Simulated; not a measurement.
# F₃H₃InN: trial inputs and their diagnosis

3 inputs were typed for F₃H₃InN. Each is run as it stands; the log then has to tell whether the result can be used.

Program: an electronic-structure code, Gaussian basis. Level of theory: the settings change from run to run. These are calculated values, not measurements.

## 1. The geometry

The geometry comes from an earlier relaxation with PBE0-D4 in a triple-zeta def2 set; it is a stationary point, not always the lowest conformer. In takes a core potential in def2 sets; no spin-orbit term is included.

SMILES `[NH3+][In-]([F])([F])[F]`, 8 atoms, charge 0, spin multiplicity 1.

Atoms are counted from 1 here; the program's logs count them from 0.

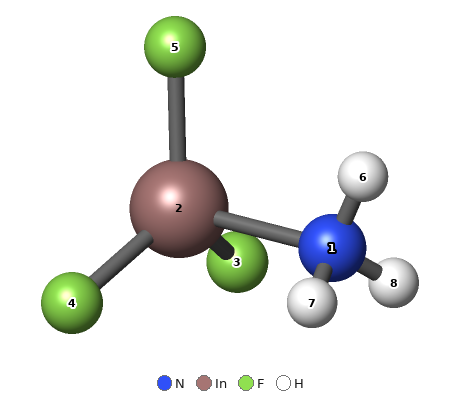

The geometry (nitrogen blue, indium brown, fluorine green, hydrogen white); atoms are numbered from 1 in the order of the file.

Geometry (Å):

| atom | x (Å) | y (Å) | z (Å) |
| --- | --- | --- | --- |
| N1 | -0.7191 | -0.3417 | 0.7403 |
| In2 | 0.7885 | 0.3489 | -0.8016 |
| F3 | 1.9511 | -1.2113 | -0.7470 |
| F4 | -0.4375 | 0.5300 | -2.3025 |
| F5 | 1.3722 | 1.9656 | 0.1117 |
| H6 | -0.7506 | 0.3080 | 1.5193 |
| H7 | -1.6453 | -0.3977 | 0.3290 |
| H8 | -0.4674 | -1.2588 | 1.0949 |

## 2. Attempt 1

in.yaml

```yaml
crystal:
  periodic: [false, false, false]
  atoms:
    - {symbol: N, position_ang: [-0.719069, -0.341744, 0.740295]}
    - {symbol: In, position_ang: [0.788527, 0.348862, -0.801585]}
    - {symbol: F, position_ang: [1.951118, -1.211292, -0.746990]}
    - {symbol: F, position_ang: [-0.437463, 0.529961, -2.302530]}
    - {symbol: F, position_ang: [1.372191, 1.965643, 0.111689]}
    - {symbol: H, position_ang: [-0.750631, 0.308041, 1.519347]}
    - {symbol: H, position_ang: [-1.645250, -0.397734, 0.328968]}
    - {symbol: H, position_ang: [-0.467422, -1.258837, 1.094906]}
basis:
  gaussian: {orbitals: def2-mTZVP, final_grid: {core_spheres: 20, valence_spheres: 16, degree: 47}}
total_charge: -2
hamiltonian: {xc: {name: revPBE}, dispersion: d3bjatm, pseudopotentials: {relativity: none}}
output: {forces: true}
```

Command:

```console
$ dft run in.yaml --threads 4 --pin off --events-out ev --progress --plain --max-ram 10444MiB
```

Standard output:

```text
Functional definition: revPBE
  name "revPBE"
  cite "Zhang & Yang, Phys. Rev. Lett. 80, 890 (1998) doi:10.1103/PhysRevLett.80.890"
  cite "Perdew, Burke & Ernzerhof, Phys. Rev. Lett. 77, 3865 (1996) doi:10.1103/PhysRevLett.77.3865"
  parameter kappa = 1.245
  parameter beta = 0.06672455060314922
  exchange = pbe_x(kappa = kappa, mu = beta*pi^2/3)
  correlation = pbe_c(beta = beta)
1063 factors; their error is unknown
mean field evaluation 1: about -14856.3256 eV, gradient 6.1e1 eV
mean field evaluation 2: about -14822.5251 eV, gradient 1.4e2 eV
mean field evaluation 4: about -14860.5542 eV, gradient 2.3e1 eV
mean field evaluation 8: about -14863.7197 eV, gradient 2.9e0 eV
mean field evaluation 16: about -14863.7583 eV, gradient 1.2e0 eV
mean field evaluation 32: about -14863.2882 eV, gradient 1.3e-4 eV
mean field -14863.76837792 eV, -546.2334128643 hartree, gradient 2.4e-5 eV, S^2 0.000000; 3 other end points of the search recorded, 0 dependent functions left out
the calculation of the forces begins
reference -14863.76845555 eV, -546.2334157172 hartree; 30, 30 occupied and 91, 91 virtual orbitals, 1063 factors
Total energy: -14864.05867212 eV, -546.2440809795 hartree
Atom 0 at    -0.719069    -0.341744     0.740295 Å, force     0.538399     0.246430    -0.550906 eV/Å
Atom 1 at     0.788527     0.348862    -0.801585 Å, force    -0.077415    -0.034254     0.081056 eV/Å
Atom 2 at     1.951118    -1.211292    -0.746990 Å, force     2.291927    -3.015123     0.071514 eV/Å
Atom 3 at    -0.437463     0.529961    -2.302530 Å, force    -2.347644     0.367086    -2.949899 eV/Å
Atom 4 at     1.372191     1.965643     0.111689 Å, force     1.167839     3.156578     1.739489 eV/Å
Atom 5 at    -0.750631     0.308041     1.519347 Å, force    -0.234664     0.835616     1.300440 eV/Å
Atom 6 at    -1.645250    -0.397734     0.328968 Å, force    -1.506027    -0.166369    -0.389993 eV/Å
Atom 7 at    -0.467422    -1.258837     1.094906 Å, force     0.167585    -1.389964     0.698297 eV/Å
Dipole moment:     0.206002     0.094140    -0.211093 e Å
```

Run time: 3.9 s. Hardware: 4 threads of Arm Neoverse V2, shared host; peak memory 0.25 GiB.

Diagnosis: It ended without an error, which proves nothing about the input. The charge is far from anything that the molecule holds. It asks for charge -2; the species has 0. Its energy belongs to another ion. Fix: type the charge that the molecule really has.

## 3. Attempt 2

in.yaml

```yaml
crystal:
  periodic: [false, false, false]
  atoms:
    - {symbol: N, position_ang: [-0.719069, -0.341744, 0.740295]}
    - {symbol: In, position_ang: [0.788527, 0.348862, -0.801585]}
    - {symbol: F, position_ang: [1.951118, -1.211292, -0.746990]}
    - {symbol: F, position_ang: [-0.437463, 0.529961, -2.302530]}
    - {symbol: F, position_ang: [1.372191, 1.965643, 0.111689]}
    - {symbol: H, position_ang: [-0.750631, 0.308041, 1.519347]}
    - {symbol: H, position_ang: [-1.645250, -0.397734, 0.328968]}
    - {symbol: H, position_ang: [-0.467422, -1.258837, 1.094906]}
basis:
  gaussian: {orbitals: def2-SVP, final_grid: {core_spheres: 1, valence_spheres: 1, degree: 3}}
hamiltonian: {xc: {name: PBE}}
accuracy: high
```

The command is unchanged.

Standard output:

```text
Functional definition: PBE
  name "PBE"
  cite "Perdew, Burke & Ernzerhof, Phys. Rev. Lett. 77, 3865 (1996) doi:10.1103/PhysRevLett.77.3865"
  parent pbe
  parameter kappa = 0.804
  parameter beta = 0.06672455060314922
  exchange = pbe_x(kappa = kappa, mu = beta*pi^2/3)
  correlation = pbe_c(beta = beta)
2224 factors; integrals over basis functions are off by at most 1.9e-8 eV
mean field evaluation 1: about -14836.7316 eV, gradient 8.4e1 eV
mean field evaluation 2: about -14788.4863 eV, gradient 1.8e2 eV
mean field evaluation 4: about -14848.8333 eV, gradient 1.1e1 eV
mean field evaluation 8: about -14726.0257 eV, gradient 1.9e2 eV
mean field evaluation 16: about -14844.8805 eV, gradient 7.7e1 eV
mean field evaluation 32: about -14829.9458 eV, gradient 8.5e1 eV
mean field evaluation 64: about -14860.8759 eV, gradient 7.4e0 eV
mean field -14863.02052882 eV, -546.2059299172 hartree, gradient 2.6e-8 eV, S^2 0.000000; 4 other end points of the search recorded, 0 dependent functions left out
reference -14863.02054045 eV, -546.2059303444 hartree; 29, 29 occupied and 68, 68 virtual orbitals, 2224 factors
Total energy: -14863.02054045 eV, -546.2059303444 hartree
```

It took 2.7 s on 4 threads of Arm Neoverse V2, shared host.

What is wrong: The run converged, but a converged run isn't a right one. The integration grid is far too coarse. Its energy carries the error of the grid. Cure: drop final_grid and take the default grid.

## 4. Attempt 3

in.yaml

```yaml
crystal:
  periodic: [false, false, false]
  atoms:
    - {symbol: N, position_ang: [-0.719069, -0.341744, 0.740295]}
    - {symbol: In, position_ang: [0.788527, 0.348862, -0.801585]}
    - {symbol: F, position_ang: [1.951118, -1.211292, -0.746990]}
    - {symbol: F, position_ang: [-0.437463, 0.529961, -2.302530]}
    - {symbol: F, position_ang: [1.372191, 1.965643, 0.111689]}
    - {symbol: H, position_ang: [-0.750631, 0.308041, 1.519347]}
    - {symbol: H, position_ang: [-1.645250, -0.397734, 0.328968]}
    - {symbol: H, position_ang: [-0.467422, -1.258837, 1.094906]}
basis:
  gaussian: {orbitals: STO-3G}
hamiltonian: {xc: {name: HF}}
correlation: {method: ccsd_t, electrons: all}
smearing: {width: 0.1}
```

Launched as before.

Standard output:

```text
Error: YAML parse error: error: line 16 column 1: unknown field `smearing`, expected one of crystal, accuracy, basis, kpoints, hamiltonian, magnetization, projection, total_charge, correlation, batch, efield, external_charges, scf, relax, neb, saddle, md, ramp, phonons, dielectric, real_time, elastic, magnetic_configurations, gw, evaluate, workflow, output, checkpoint, execution
  --> <input>:16:1
   |
14 | hamiltonian: {xc: {name: HF}}
15 | correlation: {method: ccsd_t, electrons: all}
16 | smearing: {width: 0.1}
   | ^ unknown field `smearing`, expected one of crystal, accuracy, basis, kpoints, hamiltonian, magnetization, projection, total_charge, correlation, batch, efield, external_charges, scf, relax, neb, saddle, md, ramp, phonons, dielectric, real_time, elastic, magnetic_configurations, gw, evaluate, workflow, output, checkpoint, execution
```

Wall time 0.05 s (4 threads of Arm Neoverse V2, shared host).

**Diagnosis.** Refused before any calculation. The input holds a key that doesn't belong there. To mend it, remove the key, or spell it as the input reference has it.

## 5. How the tries ended

| attempt | level | ended | cause | time |
| --- | --- | --- | --- | --- |
| 1 | revPBE/def2-mTZVP | converged | the charge is far from anything that the molecule holds | 3.9 s |
| 2 | PBE/def2-SVP | converged | the integration grid is far too coarse | 2.7 s |
| 3 | CCSD(T)/STO-3G | refused | the input holds a key that doesn't belong there | 0.05 s |

**Reading.** 2 converged, 1 refused. A refusal costs next to no computing time. The dangerous case is the input that converges on a wrong geometry, charge, spin, basis or grid: often only a look at the input shows it.
